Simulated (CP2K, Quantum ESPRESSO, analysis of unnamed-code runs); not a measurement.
**RbCl (Fm-3m):Rb_i (8-fold void), a ladder of methods on one cell (CP2K)**

We place the charge-transition levels of Rb_i (8-fold void) in RbCl (Fm-3m) with atom-centred orbitals, then repeat the energies at other levels of method to see what holds. Model: a cell of 64 host atoms with 1 Rb put in.

Main program and level: CP2K 2026.2; CP2K Gaussian and plane waves DFT, PBEsol, SR-DZVP basis, GTH potentials; charged supercells in a uniform background, point-charge correction with alignment at far sites; energies and band edges count from a defect-free reference that was run again at each level.

### 1. The structure

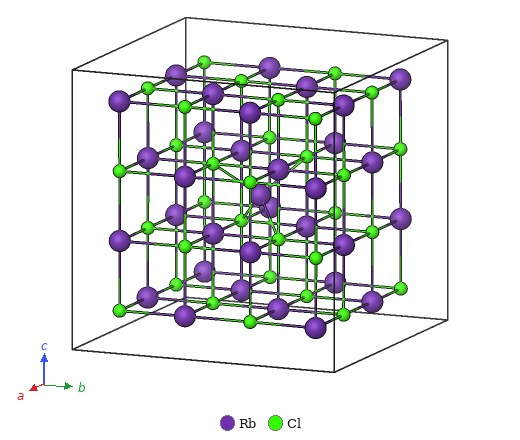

Start, viewed slightly off an axis; rubidium purple, chlorine green.

The cell holds 65 atoms: 33 Rb and 32 Cl. Cell: a = 13.235 Å, b = 13.235 Å, c = 13.235 Å, α = 90.0°, β = 90.0°, γ = 90.0°. It derives from RbCl (space group Fm-3m). Nearest the centre at fractional (0.376, 0.375, 0.376): Rb65 at 0.00 Å, Rb57 at 2.84 Å, Cl46 at 2.85 Å, Cl53 at 2.86 Å, Cl31 at 2.86 Å, Rb34 at 2.86 Å, Rb12 at 2.86 Å, Cl8 at 2.87 Å.

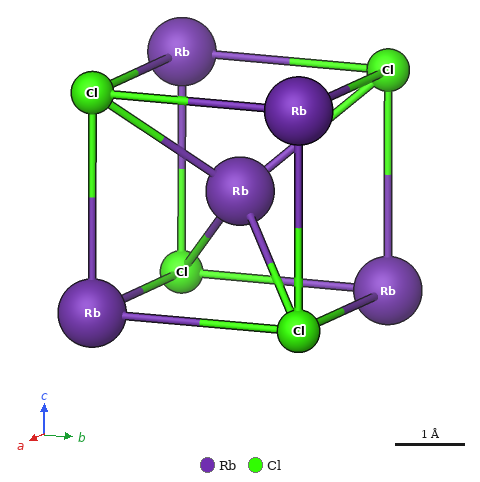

The atoms within 5 Å of the centre.

Screening for the image-charge correction: ε∞ = 2.39, ε0 = 5.39, from a response run on this crystal (DFPT, PBEsol, Quantum ESPRESSO) at that run's own cell.

The cell's shortest repeat is 13.2 Å.

The lattice is that of the generated start and is not relaxed at this level, so the cell is under some stress. The defect cells started from host positions that belonged to a slightly different cell and were relaxed from there (far atoms can keep part of that offset, which is not corrected); the defect-free reference was therefore run again, with its atoms relaxed in this cell from the symmetric sites after random displacements of about 0.02 Å, and all energies, band edges, site potentials and the largest displacements by state count from it. The distances above are those of the first positions.

### 2. Band edges

Levels are counted from the valence top, which comes from the defect-free supercell, zone centre alone; the energy of the host comes from the defect-free supercell at the defects' own k-points, so that the host's part of the sampling error cancels.

The reference run again (same program, basis, grids and k-point as the defect cells; input and log not shown here) gives a total energy of -34055.305 eV, 0.013 eV below the mismatched cell, a highest filled level at -0.180 eV and a lowest empty one at 4.537 eV on its own zero.

The gap at this level is 4.72 eV.

Test of the sampling: at the zone centre alone the host's energy lies 7 meV an atom above its value on a dense mesh of the primitive cell, both taken in plane waves, close enough for the relaxations.

### 3. Relaxing each charge state

Each state starts from the atoms near the defect displaced at random, so that no symmetry of the ideal site is imposed. An odd electron count needs spin polarisation, and the total moment is held fixed to keep the state apart from its neighbours in spin. Charge 0 is shown in full.

The input, defect.inp:

```
&GLOBAL
  PROJECT defect
  RUN_TYPE GEO_OPT
  PRINT_LEVEL LOW
&END GLOBAL
&FORCE_EVAL
  METHOD QS
  &DFT
    BASIS_SET_FILE_NAME BASIS_MOLOPT
    POTENTIAL_FILE_NAME GTH_POTENTIALS
    UKS T
    MULTIPLICITY 2
    &MGRID
      CUTOFF 500
      REL_CUTOFF 45
      NGRIDS 5
    &END MGRID
    &QS
      METHOD GPW
      EPS_DEFAULT 1.0E-10
      EXTRAPOLATION USE_PREV_P
    &END QS
    &SCF
      SCF_GUESS ATOMIC
      EPS_SCF 1.0E-5
      MAX_SCF 150
      ADDED_MOS 16 16
      CHOLESKY OFF
      EPS_EIGVAL 1.0E-7
      &DIAGONALIZATION ON
        ALGORITHM STANDARD
      &END DIAGONALIZATION
      &MIXING ON
        METHOD BROYDEN_MIXING
        ALPHA 0.2
        BETA 1.5
        NBUFFER 8
      &END MIXING
      &SMEAR ON
        METHOD FERMI_DIRAC
        ELECTRONIC_TEMPERATURE [K] 116.045
        FIXED_MAGNETIC_MOMENT 1
      &END SMEAR
    &END SCF
    &XC
      &XC_FUNCTIONAL
        &GGA_X_PBE_SOL
        &END GGA_X_PBE_SOL
        &GGA_C_PBE_SOL
        &END GGA_C_PBE_SOL
      &END XC_FUNCTIONAL
    &END XC
    &PRINT
      &KPOINTS ON
      &END KPOINTS
      &MULLIKEN ON
        &EACH
          QS_SCF 0
          GEO_OPT 0
          CELL_OPT 0
          MD 0
        &END EACH
        ADD_LAST NUMERIC
      &END MULLIKEN
      &MO ON
        ENERGIES T
        OCCUPATION_NUMBERS T
        &EACH
          QS_SCF 0
          GEO_OPT 0
          CELL_OPT 0
          MD 0
        &END EACH
        ADD_LAST NUMERIC
      &END MO
      &E_DENSITY_CUBE ON
        STRIDE 2 2 2
        &EACH
          QS_SCF 0
          GEO_OPT 0
          CELL_OPT 0
          MD 0
        &END EACH
        ADD_LAST NUMERIC
      &END E_DENSITY_CUBE
      &V_HARTREE_CUBE ON
        STRIDE 2 2 2
        &EACH
          QS_SCF 0
          GEO_OPT 0
          CELL_OPT 0
          MD 0
        &END EACH
        ADD_LAST NUMERIC
      &END V_HARTREE_CUBE
    &END PRINT
  &END DFT
  &SUBSYS
    &CELL
      A 13.2348292000 0.0000000000 0.0000000000
      B 0.0000000000 13.2348292000 0.0000000000
      C 0.0000000000 0.0000000000 13.2348292000
      PERIODIC XYZ
    &END CELL
    &COORD
      Rb  0.0063094031 0.0195878406 0.0080882937
      Rb  0.0217664031 3.3231698406 3.3192012938
      Rb  3.3171284031 0.0148568406 3.3083212937
      Rb  3.3043524031 3.3149748406 0.0090852937
      Cl  0.0223204031 0.0220358406 3.3083162937
      Cl  -0.0019015969 3.3264948406 0.0168842937
      Cl  3.3068024031 0.0093818406 0.0091662937
      Cl  3.3148335810 3.2803576056 3.2798177356
      Rb  0.0101614031 0.0072098406 6.6044682938
      Rb  0.0151894031 3.3056358406 9.9192242938
      Rb  3.3138034031 0.0111638406 9.9127002937
      Rb  3.2852494737 3.3346385432 6.5832561631
      Cl  0.0150824031 0.0024518406 9.9123062937
      Cl  0.0183154031 3.3055718406 6.6192532937
      Cl  3.3083584031 0.0141678406 6.6089122938
      Cl  3.3166754031 3.3102908406 9.9190432938
      Rb  0.0133574031 6.6206948406 0.0251192937
      Rb  0.0084544031 9.9255068406 3.3051562938
      Rb  3.3328297023 6.6300818284 3.3488215750
      Rb  3.3034234031 9.9164048406 -0.0045367063
      Cl  0.0150834031 6.6241808406 3.3243282938
      Cl  0.0017014031 9.9271168406 0.0088572937
      Cl  3.3174014031 6.6139798406 0.0025932937
      Cl  3.3063674031 9.9186118406 3.2977262937
      Rb  0.0050474031 6.6073818406 6.6255032938
      Rb  0.0140924031 9.9076578406 9.9071632938
      Rb  3.3169724031 6.6154018406 9.9063692938
      Rb  3.3004124031 9.9158778406 6.5965012938
      Cl  0.0162234031 6.6062938406 9.9272862938
      Cl  0.0030784031 9.9065838406 6.6077942938
      Cl  3.2857544310 6.6511761324 6.5765845002
      Cl  3.3205574031 9.9090758406 9.9033692937
      Rb  6.6053494031 -0.0048621594 0.0174772937
      Rb  6.5887651291 3.2780223065 3.3368389627
      Rb  9.9159914031 0.0226718406 3.3167882937
      Rb  9.9078494031 3.3131688406 0.0215222937
      Cl  6.6193904031 0.0088598406 3.3155972938
      Cl  6.6066674031 3.2955898406 0.0150542937
      Cl  9.9074244031 0.0121558406 0.0144372937
      Cl  9.9222804031 3.3282438406 3.3252192938
      Rb  6.6070914031 0.0130858406 6.6185442938
      Rb  6.6206124031 3.3032878406 9.9177612938
      Rb  9.9172724031 0.0050778406 9.9186772938
      Rb  9.9178524031 3.3161488406 6.6263382937
      Cl  6.6168554031 0.0052598406 9.9199862938
      Cl  6.6225121399 3.2651031076 6.6094591761
      Cl  9.9105454031 0.0164318406 6.6178342937
      Cl  9.9137224031 3.3098698406 9.9255922938
      Rb  6.6167794031 6.5966328406 0.0086432937
      Rb  6.6059344031 9.9109238406 3.3090892937
      Rb  9.9238564031 6.6228548406 3.3196532937
      Rb  9.9074624031 9.9147298406 0.0010492937
      Cl  6.5768013505 6.6406059676 3.3190917615
      Cl  6.6026374031 9.8970748406 0.0083622937
      Cl  9.9175814031 6.6144758406 0.0209262937
      Cl  9.9092324031 9.9318978406 3.3083962937
      Rb  6.5977224925 6.6623416478 6.6087928314
      Rb  6.6155614031 9.9043928406 9.9104232938
      Rb  9.9206264031 6.6070948406 9.9203642937
      Rb  9.9059764031 9.9193718406 6.6053302938
      Cl  6.6252444031 6.6072898406 9.9121732937
      Cl  6.6067444031 9.9164138406 6.6109352937
      Cl  9.9089354031 6.6167198406 6.6218412938
      Cl  9.9247104031 9.9111238406 9.9036942938
      Rb  5.0255109676 4.9700400929 4.9531030416
    &END COORD
    &KIND Rb
      BASIS_SET DZVP-MOLOPT-SR-GTH-q9
      POTENTIAL GTH-PBE-q9
    &END KIND
    &KIND Cl
      BASIS_SET DZVP-MOLOPT-SR-GTH-q7
      POTENTIAL GTH-PBE-q7
    &END KIND
    &PRINT
      &ATOMIC_COORDINATES ON
      &END ATOMIC_COORDINATES
      &CELL ON
      &END CELL
    &END PRINT
  &END SUBSYS
  &PRINT
    &FORCES ON
    &END FORCES
  &END PRINT
&END FORCE_EVAL
&MOTION
  &GEO_OPT
    OPTIMIZER BFGS
    MAX_ITER 80
    MAX_FORCE [eV*angstrom^-1] 0.04
    RMS_FORCE [eV*angstrom^-1] 0.04
    MAX_DR 5.0E-2
    RMS_DR 3.0E-2
  &END GEO_OPT
  &PRINT
    &TRAJECTORY ON
    &END TRAJECTORY
    &CELL ON
    &END CELL
    &FORCES ON
    &END FORCES
    &RESTART OFF
    &END RESTART
    &RESTART_HISTORY OFF
    &END RESTART_HISTORY
  &END PRINT
&END MOTION
```

Launch:

```console
OMP_NUM_THREADS=1 cp2k.psmp -i defect.inp -o defect.out
```

Numbers of over 12 decimals in the logs are rounded to 6 here.

What it wrote:

```text
CP2K| version string:                                       CP2K version 2026.2
 CP2K| Input file name                                                defect.inp

[...]
GLOBAL| Basis set file name                                        BASIS_MOLOPT
 GLOBAL| Potential file name                                      GTH_POTENTIALS
[...]
GLOBAL| Project name                                                     defect
 GLOBAL| Run type                                                        GEO_OPT
[...]
GLOBAL| Total number of message passing processes                             1
 GLOBAL| Number of threads for this process                                    1
[...]
CELL| Volume [angstrom^3]:                                          2318.221999
 CELL| Vector a [angstrom]:      13.235     0.000     0.000   |a| =    13.234829
 CELL| Vector b [angstrom]:       0.000    13.235     0.000   |b| =    13.234829
 CELL| Vector c [angstrom]:       0.000     0.000    13.235   |c| =    13.234829
 CELL| Angle (b,c), alpha [degree]:                                    90.000000
 CELL| Angle (a,c), beta  [degree]:                                    90.000000
 CELL| Angle (a,b), gamma [degree]:                                    90.000000
 CELL| Numerically orthorhombic:                                             YES
 CELL| Periodicity                                                           XYZ

[...]
TOTAL NUMBERS AND MAXIMUM NUMBERS

  Total number of            - Atomic kinds:                                   2
                             - Atoms:                                         65
                             - Shell sets:                                    65
                             - Shells:                                       358
                             - Primitive Cartesian functions:                359
                             - Cartesian basis functions:                    943
                             - Spherical basis functions:                    878

  Maximum angular momentum of- Orbital basis functions:                        2
                             - Local part of the GTH pseudopotential:          2
                             - Non-local part of the GTH pseudopotential:      3

 MODULE QUICKSTEP: ATOMIC COORDINATES IN ANGSTROM

   Atom Kind Element         X             Y             Z       Z(eff)     Mass
[... as in the input ...]

 SCF PARAMETERS         Density guess:                                    ATOMIC
                        --------------------------------------------------------
                        max_scf:                                             150
                        max_scf_history:                                       0
                        max_diis:                                              4
                        --------------------------------------------------------
                        eps_scf:                                        1.00E-05
                        eps_scf_history:                                0.00E+00
                        eps_diis:                                       1.00E-01
                        eps_eigval:                                     1.00E-07
                        --------------------------------------------------------
                        level_shift [a.u.]:                             0.000000
                        added MOs                                        16   16
                        --------------------------------------------------------
                        Mixing method:                            BROYDEN_MIXING
                                                charge density mixing in g-space
                        --------------------------------------------------------
                        Smear method:                                FERMI_DIRAC
                        Electronic temperature [K]:                        116.0
                        Electronic temperature [a.u.]:                  3.67E-04
                        Accuracy threshold:                             1.00E-10
                        Fixed magnetic moment set to:                        1.0
                        --------------------------------------------------------
                        No outer SCF

 BFGS| Use rational function optimization for step estimation:                NO
 BFGS| Use model Hessian for initial guess:                                  YES
 BFGS| Restart Hessian:                                                       NO
 BFGS| Trust radius:                                                       0.472

[...]
***                     STARTING GEOMETRY OPTIMIZATION                      ***
 ***                                   BFGS                                  ***
[...]
Extrapolation method: initial_guess

 Spin 1

 Number of electrons:                                                        261
 Number of occupied orbitals:                                                261
 Number of molecular orbitals:                                               277

 Spin 2

 Number of electrons:                                                        260
 Number of occupied orbitals:                                                260
[...]
***                    GEOMETRY OPTIMIZATION COMPLETED                      ***
[...]
write_final_structure: Optimization converged, writing XYZ file gladly:
  defect-FINAL-1_6.xyz

 write_final_structure: Optimization converged, writing CIF file gladly:
  defect-FINAL-1_6.cif

 write_final_structure: Done!

                    Reevaluating energy at the minimum

 Extrapolation method: previous_p

 Spin 1

 Number of electrons:                                                        261
 Number of occupied orbitals:                                                261
 Number of molecular orbitals:                                               277

 Spin 2

 Number of electrons:                                                        260
 Number of occupied orbitals:                                                260
 Number of molecular orbitals:                                               276

 Number of orbital functions:                                                878
 Number of independent orbital functions:                                    878

 SCF WAVEFUNCTION OPTIMIZATION

  Step     Update method    Convergence         Total energy    Change
  ------------------------------------------------------------------------------
     1 Broy./Diag. 0.20E+00     0.00002375     -1275.4828200415 -1.28E+03
     2 Broy./Diag. 0.20E+00     0.00000075     -1275.4827910914  2.90E-05

  *** SCF run converged in     2 steps ***

  Electronic density on regular grids:       -520.9999999997        0.0000000003
  Core density on regular grids:              520.9999999483       -0.0000000517
  Total charge density on r-space grids:       -0.0000000514
  Total charge density g-space grids:          -0.0000000514

  Overlap energy of the core charge distribution:               0.000000
  Self energy of the core charge distribution:              -2617.696444
  Core Hamiltonian energy:                                    589.947624
  Hartree energy:                                             967.378413
  Exchange-correlation energy:                               -215.112384
  Electronic entropic energy:                                  -0.000000
  Fermi energy:                                                 0.180217

  Total energy:                                             -1275.482791
  Total energy (extrapolated to T->0):                      -1275.482791

 MO| ALPHA EIGENVALUES AND OCCUPATION NUMBERS
 MO|
 MO|  Index      Eigenvalue [a.u.]        Eigenvalue [eV]             Occupation
 [... lower levels ...]
 MO|    252              -0.003463              -0.094226               1.000000
 MO|    253              -0.003446              -0.093782               1.000000
 MO|    254              -0.003444              -0.093710               1.000000
 MO|    255              -0.003426              -0.093224               1.000000
 MO|    256              -0.003419              -0.093046               1.000000
 MO|    257              -0.003408              -0.092727               1.000000
 MO|    258              -0.001063              -0.028934               1.000000
 MO|    259              -0.001058              -0.028782               1.000000
 MO|    260              -0.001031              -0.028052               1.000000
 MO|    261               0.168269               4.578827               1.000000
[...]
MO| Sum:                                                             261.000000
 MO| E(Fermi):            0.201729 a.u.          5.489320 eV
 MO| Band gap:            0.044923 a.u.          1.222418 eV

 MO| BETA EIGENVALUES AND OCCUPATION NUMBERS
 MO|
 MO|  Index      Eigenvalue [a.u.]        Eigenvalue [eV]             Occupation
 [... lower levels ...]
[...]
MO|    272               0.243879               6.636284               0.000000
 MO|    273               0.247914               6.746074               0.000000
 MO|    274               0.247969               6.747575               0.000000
 MO|    275               0.248042               6.749570               0.000000
 MO|    276               0.252544               6.872073               0.000000
 MO| Sum:                                                             260.000000
 MO| E(Fermi):            0.158706 a.u.          4.318613 eV
 MO| Band gap:            0.171107 a.u.          4.656070 eV

  Integrated spin density:                                          1.0000000000
  Integrated absolute spin density:                                 1.0409567434

 The sum of alpha and beta density is written in Cube    file format to the file:

 defect-ELECTRON_DENSITY-1_6.cube

 The spin density is written in Cube    file format to the file:

 defect-SPIN_DENSITY-1_6.cube

 !-----------------------------------------------------------------------------!
                     Mulliken Population Analysis

 #  Atom  Element  Kind  Atomic population (alpha,beta) Net charge  Spin moment
       1     Rb       1         4.243723     4.222636     0.533641     0.021088
       2     Rb       1         4.260826     4.223882     0.515292     0.036944
       3     Rb       1         4.260826     4.224541     0.514633     0.036286
       4     Rb       1         4.261145     4.224162     0.514693     0.036982
       5     Cl       2         3.761865     3.765401    -0.527266    -0.003536
       6     Cl       2         3.761913     3.765465    -0.527378    -0.003552
       7     Cl       2         3.761882     3.765421    -0.527302    -0.003539
       8     Cl       2         3.749378     3.755742    -0.505120    -0.006364
       9     Rb       1         4.248880     4.227816     0.523304     0.021063
      10     Rb       1         4.249235     4.227814     0.522951     0.021421
[...]
61     Cl       2         3.758469     3.763103    -0.521572    -0.004633
      62     Cl       2         3.758238     3.762812    -0.521050    -0.004574
      63     Cl       2         3.758458     3.763079    -0.521537    -0.004621
      64     Cl       2         3.762544     3.765903    -0.528447    -0.003360
      65     Rb       1         4.447747     4.353396     0.198857     0.094351
 # Total charge and spin      261.000000   260.000000    -0.000000     1.000000

 !-----------------------------------------------------------------------------!

 ENERGY| Total FORCE_EVAL ( QS ) energy [hartree]          -1275.482791
```

It took 54 min on 1 thread of Arm Neoverse V1, shared host; peak memory 6.2 GiB.

The trajectory file begins after the first move, so step 0 below is not the start; the moves count from the displaced start. The last entry is the final structure solved once more.

(Part 1 of 2 ends here.)

[Logs are printed without paths, hosts, clocks, repeated set-up lines and the standing remarks that a program may print on its own settings, such as how far it seeks lower states.]

[Hosts, paths, dates, database ids (printed as entryN), source tags and the programs' standing remarks are cut or masked in the printed files.]

[For some hosts the program warned that the k-mesh of the response run may be too coarse for force constants and the static dielectric constant; such warnings are not shown here.]

[Charge tables in the logs are Mulliken or Hirshfeld populations, whose sizes and signs can differ; where basis functions stand at a vacancy, SIESTA counts their charge against the missing atom's valence.]

[In relaxation paths of CP2K, step 0 can be the structure after the first move, since the trajectory file begins there, and the last row can be the final structure solved once more.]

[This study's Quantum ESPRESSO runs used version 7.5.]
